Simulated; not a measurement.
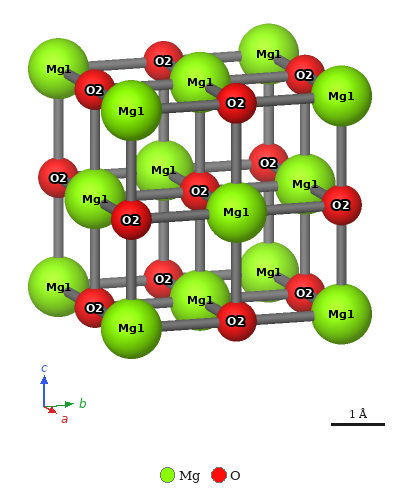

Figure 1. The structure (ball-and-stick view of the cell 4 times as large as that of the calculation, set on its symmetry axes, seen slightly off an axis; atoms are numbered from 1 in the order of the input). An atom can appear more than once, as a periodic image. Near neighbours in the periodic cell (some may lie outside the picture): Mg has 6 O at 2.14 Å; O has 6 Mg at 2.14 Å.

**MgO: single-point calculation**

MgO (Fm-3m, 2 atoms in the cell), computed with DFT, PBE, plane waves, PAW, no spin polarisation.

The structure derives from an entry of the Crystallography Open Database. Figures and captions count atoms from 1; the log counts them from 0 in places.

### Input file
```yaml
crystal:
  lattice:
    - [0.0, 2.135149143, 2.135149143]
    - [2.135149143, 0.0, 2.135149143]
    - [2.135149143, 2.135149143, 0.0]
  atoms:
    - { symbol: Mg, position: [0.0, 0.0, 0.0] }
    - { symbol: O, position: [0.5, 0.5, 0.5] }
  symmetry: { detect: false }
basis:
  ecutwfc: 420
  ecutrho_ratio: 4
kpoints:
  mp_grid: { grid: [10, 10, 10] }
hamiltonian:
  xc: pbe
scf:
  occupations: { method: gaussian, width: 0.05 }
  initial_density: { chi_scale: 0.1 }
output:
  forces: true
  stress: true
  write_density: true
  write_potential: true
  elf: true
  volumetric_format: npy
```

Command:
```bash
dft run input.yaml --threads 4 --pin off --max-ram 8192MiB --backend cpu --events-out ev --progress --plain --runs-dir out
```

### The program's output
```
Engine: dft, aarch64-unknown-linux-gnu
Pseudopotentials: kind: paw
Pseudopotential: Mg, paw, valence charge 10, recommended cutoff 420 eV (normal), Mg.paw
Pseudopotential: O, paw, valence charge 6, recommended cutoff 420 eV (normal), O.paw
Functional definition: PBE
  parameter kappa = 0.804
  parameter beta = 0.06672455060314922
  exchange = pbe_x(kappa = kappa, mu = beta*pi^2/3)
  correlation = pbe_c(beta = beta)
Crystal: 2 atoms, lattice volume = 19.468 Å³
Basis set: ecut = 420 eV, 339 PW (Γ), exchange–correlation on 48×48×48 points (8 copies of the dense FFT grid, shifted against one another)
Bands: 12, of which v1, the nominal top of the filled ones, is band 8 counted from 1 (7 counted from 0)
Symmetry: 1 space group operations
k-points: 504 of 1000 (time reversal used)
Non-local potential: Mg, projectors of the file, l = 0: 3, l = 1: 2, l = 2: 1
Non-local potential: O, projectors of the file, l = 0: 2, l = 1: 2, l = 2: 1
PAW form: soft (Blöchl's): semilocal exchange-correlation on the pseudo side does not see the compensation charge
PAW one-centre angular grid: Mg, 110 points (default); XC on 64 Gauss nodes
PAW one-centre angular grid: O, 110 points (default); XC on 64 Gauss nodes
Initial density: superposition of atomic densities (chi_scale 0.1, normalization cell, long waves kept (reshape's long-wave potential 0.00 eV rms))
Initial wavefunctions: pseudopotential atomic-orbital guess
Functional: x = pbe(κ = 0.804, μ = 0.2195149727645171), c = pbe(β = 0.06672455060314922)
SCF iter   1: F=—  HF=-2494.167148 eV  |F-HF|=—  |Δ(HF+E_count)|=         —  Δρ=7.11e-2  dr2=5.16e-1  ethr=3.10e-3  ⟨swp⟩=5.9  Hψ=34728  notcnv=0
preconditioner: auto → none  [insulator: Δε(μ)=4.003 eV  Ē_g=17.828 eV  σ=0.050 eV  W_gap=1.00  n_scr=8 (ndim 8)  ℏωp=23.8 eV  f_vac=0.000  D(μ)=0.00/eV (n_scr^D=0)  ε∞_Penn≈2.8]
SCF iter   2: F=—  HF=-2494.102240 eV  |F-HF|=—  |Δ(HF+E_count)|=   6.49e-2  Δρ=2.78e-2  dr2=9.14e-2  ethr=3.10e-3  ⟨swp⟩=2.9  Hψ=13998  notcnv=0
SCF iter   3: F=—  HF=-2494.135270 eV  |F-HF|=—  |Δ(HF+E_count)|=   3.30e-2  Δρ=5.28e-3  dr2=4.24e-3  ethr=5.71e-4  ⟨swp⟩=2.9  Hψ=11464  notcnv=0
SCF iter   4: F=—  HF=-2494.137749 eV  |F-HF|=—  |Δ(HF+E_count)|=   2.48e-3  Δρ=4.51e-4  dr2=3.56e-5  ethr=2.65e-5  ⟨swp⟩=2.0  Hψ=10080  notcnv=0
SCF iter   5: F=—  HF=-2494.137730 eV  |F-HF|=—  |Δ(HF+E_count)|=   1.93e-5  Δρ=3.44e-5  dr2=1.09e-7  ethr=2.22e-7  ⟨swp⟩=2.8  Hψ=10471  notcnv=0
SCF iter   6: F=-2494.137730 eV  HF=-2494.137730 eV  |F-HF|=1.97e-9  |Δ(HF+E_count)|=   4.38e-9  Δρ=6.63e-6  dr2=5.11e-9  ethr=6.25e-10  ⟨swp⟩=8.8  Hψ=39044  notcnv=0
SCF 1 converged in 6 iterations: F = -2494.137730 eV  dr2 = 5.11e-9
  greatest PAW one-centre occupation: 1.000 electrons in one spin orbital (limit 2), on the Mg atom at site 0 (counted from 0), in its partial waves of l = 0
```

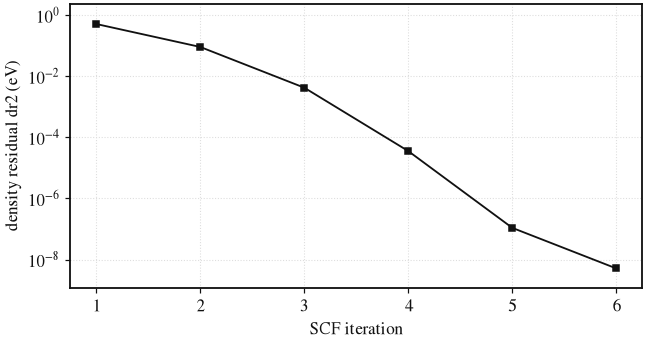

Figure 2. Convergence of the self-consistent field: density residual dr2 against the SCF iteration. The residual falls at every step.

```
SCF converged after 6 iterations
Free energy (F): -2494.137730 eV
Harris-Foulkes:  -2494.137730 eV  (|F-HF|=1.97e-9)
Internal energy: -2494.137730 eV  (E = F + TS)
E sigma→0 (E₀):  -2494.137730 eV
Fermi energy:    9.811742 eV
--- Per-component energies (eV) ---
  E_band       = -301.023341
  E_kinetic    = 254.679318
  E_local      = -1628.251477  (includes V_loc(G=0)·N_el)
  E_nonlocal   = 142.732875
  E_hartree    = 563.565561
  E_xc         = -104.918804
  E_vxc        = -134.424098  (∫ρ·V_xc dr)
  E_paw        = -450.164732  (= ΣΔE_a)
  E_vpaw       = -62.895215  (= ΣTr[D̂ρ^β])
  E_aug_tail   = 0.002455  (compensation charges beyond the density's cutoff)
  E_ewald      = -1271.782925
  E_smearing   = -0.000000  (= −TS)
  E_closure    = 0.000000  (closes the sum)
  Σ components = -2494.137730   (vs F -2494.137730, Δ=0.00e0)
--- Forces (eV/Å), atoms counted from 1 ---
  atom   1  Mg    -0.00000006    -0.00000007     0.00000003
  atom   2  O      0.00000003     0.00000003    -0.00000001
  max |Σ_I F_I| component: 3.99e-8 eV/Å
--- Stress (GPa, compression-positive) ---
       -1.688488       0.000000      -0.000001
        0.000000      -1.688489      -0.000000
       -0.000001      -0.000000      -1.688489
  P = ⅓ Tr σ = -1.6885 GPa (-16.885 kbar)
--- Band table (eV; the first three rows and the last of 504) ---
  k-point 0: bands = ["-64.8097", "-31.5354", "-31.5354", "-31.5354", "-9.4139", "7.6352", "7.6352", "7.6352", "11.9877", "23.2180", "23.2180", "23.2180"]
  k-point 1: bands = ["-64.8090", "-31.5425", "-31.5362", "-31.5362", "-9.3127", "6.9915", "7.5713", "7.5713", "12.6196", "21.9751", "23.4412", "23.4412"]
  k-point 2: bands = ["-64.8073", "-31.5607", "-31.5380", "-31.5380", "-9.0357", "5.7148", "7.4128", "7.4128", "13.8189", "20.4507", "23.8736", "23.8736"]
  k-point 503: bands = ["-64.8027", "-31.6081", "-31.5430", "-31.5430", "-8.2012", "3.2049", "7.0271", "7.0271", "15.2938", "19.7819", "23.5603", "23.5603"]
```

### File rho_z.tsv
```
# z_ang	rho[e/angstrom^3]
# format = dft-planar-average/11
# lattice	0.000000000	2.135149143	2.135149143
# lattice	2.135149143	0.000000000	2.135149143
# lattice	2.135149143	2.135149143	0.000000000
# sites	2
# site	12	0.000000000	0.000000000	0.000000000
# site	8	2.135149143	2.135149143	2.135149143
0.000000	1.707785e0
0.125815	1.585402e0
0.251630	1.271629e0
0.377445	8.950854e-1
0.503259	5.861745e-1
0.629074	4.141717e-1
0.754889	3.776226e-1
0.880704	4.384144e-1
1.006519	5.552577e-1
1.132334	6.928076e-1
1.258149	8.186638e-1
1.383964	9.053635e-1
1.509778	9.360106e-1
1.635593	9.053635e-1
1.761408	8.186638e-1
1.887223	6.928076e-1
2.013038	5.552577e-1
2.138853	4.384144e-1
2.264668	3.776226e-1
2.390483	4.141717e-1
2.516297	5.861745e-1
2.642112	8.950854e-1
2.767927	1.271629e0
2.893742	1.585402e0
```

### File v_z.tsv
```
# z_ang	v_es[eV]	v_tot[eV]
# format = dft-planar-average/11
# xc	pbe
# density_cutoff_ev	1680
# datasets	Mg=:simpson_from_first_knot:soft	O=:simpson_from_first_knot:soft
# lattice	0.000000000	2.135149143	2.135149143
# lattice	2.135149143	0.000000000	2.135149143
# lattice	2.135149143	2.135149143	0.000000000
# sites	2
# site	12	0.000000000	0.000000000	0.000000000
# site	8	2.135149143	2.135149143	2.135149143
0.000000	-2.689669e0	-1.218035e1
0.125815	-2.257719e0	-1.177704e1
0.251630	-1.029082e0	-1.062093e1
0.377445	7.635327e-1	-8.929762e0
0.503259	2.832799e0	-6.984009e0
0.629074	4.691912e0	-5.281673e0
0.754889	5.636352e0	-4.580455e0
0.880704	5.669726e0	-4.895933e0
1.006519	5.251573e0	-5.715257e0
1.132334	4.661223e0	-6.717747e0
1.258149	4.069071e0	-7.682700e0
1.383964	3.641190e0	-8.350043e0
1.509778	3.487831e0	-8.577482e0
1.635593	3.641190e0	-8.350043e0
1.761408	4.069071e0	-7.682700e0
1.887223	4.661222e0	-6.717747e0
2.013038	5.251573e0	-5.715257e0
2.138853	5.669725e0	-4.895934e0
2.264668	5.636352e0	-4.580456e0
2.390483	4.691912e0	-5.281673e0
2.516297	2.832799e0	-6.984009e0
2.642112	7.635326e-1	-8.929762e0
2.767927	-1.029083e0	-1.062093e1
2.893742	-2.257719e0	-1.177704e1
```

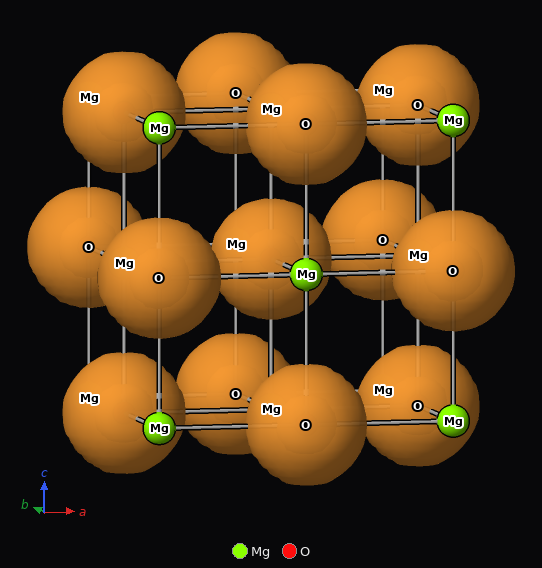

Figure 3. Isosurface of the electron localisation function at 0.75 (orange), seen slightly off an axis. Core shells and regions of very low density are left out. Sticks mark near contacts. The outline is the cell set on symmetry axes. Along the contacts the grid gives the following. Mg–O (2.14 Å): the ELF is about 0.35 at the midpoint, as expected for two separate closed shells. Core electrons are frozen (PAW), so the fields are smoothed inside the atomic spheres.

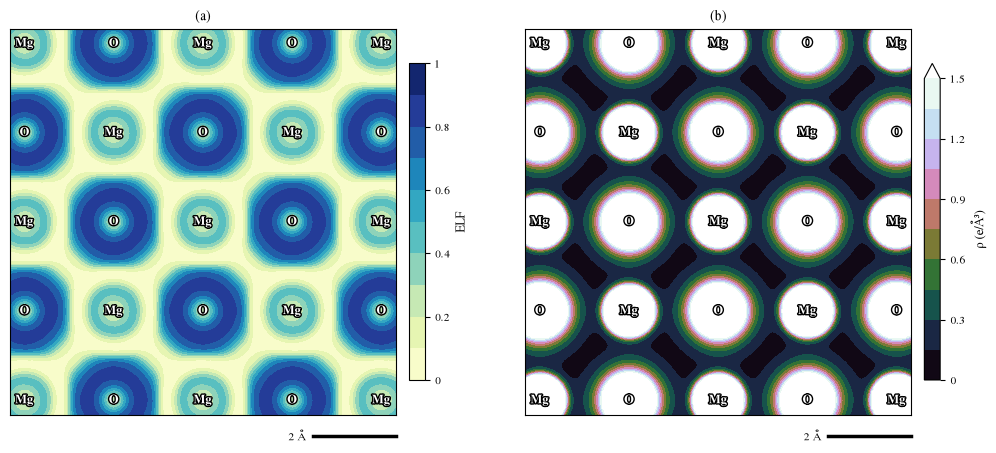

Figure 4. (a) ELF; (b) valence charge density (pseudo) on the (100) plane of the conventional cell. Away from the nuclei the density in this plane falls to 0.11 e/Å³ at its lowest.

### Key numbers

| quantity | value |
| --- | --- |
| outcome | converged |
| space group (tolerance 0.01 Å) | Fm-3m (225) |
| electrons treated | 16 |
| free energy | −2494.1377 eV |
| Fermi energy | 9.812 eV |
| gap on the k-point mesh | 4.35 eV |
| pressure | −1.69 GPa |
| largest force (length of the vector) | under 0.001 eV/Å |
| hardware | 4 threads of Arm Neoverse V1, 24 GiB of memory available, shared host |
| wall time | 4.7 s (CPU time 18 s) |
| peak memory | 0.41 GiB |

### Notes

Settings chosen away from the usual ones: scf.initial_density.chi_scale = 0.1, crystal.symmetry = {"detect": false}.
